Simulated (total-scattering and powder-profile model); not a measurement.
# ZnSiO₃: how vibrations blur the distances

ZnSiO₃ in the trigonal space group R3̄, a = 4.807 Å and c = 14.009 Å (computed by DFT). G(r) was computed for X-rays from the same positions with three strengths of thermal motion, and cut at Q = 25 Å⁻¹.

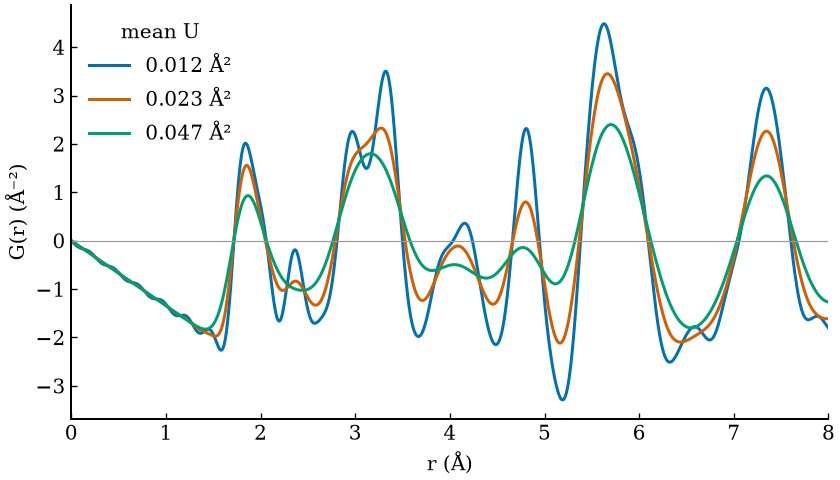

The highest peak shown, at 5.63 Å, sinks from 4.5 to 2.4 Å⁻² as the mean square displacement of the atoms (along one direction) goes from 0.012 to 0.047 Å². A pair's distance spreads by the displacements of both atoms, so its peak has the variance Uᵢ + Uⱼ; the number of pairs, and with it the area, stays. The model lets near neighbours move partly together, which keeps the first peaks sharper than the far ones. The run says nothing on whether this crystal structure is the stable one.
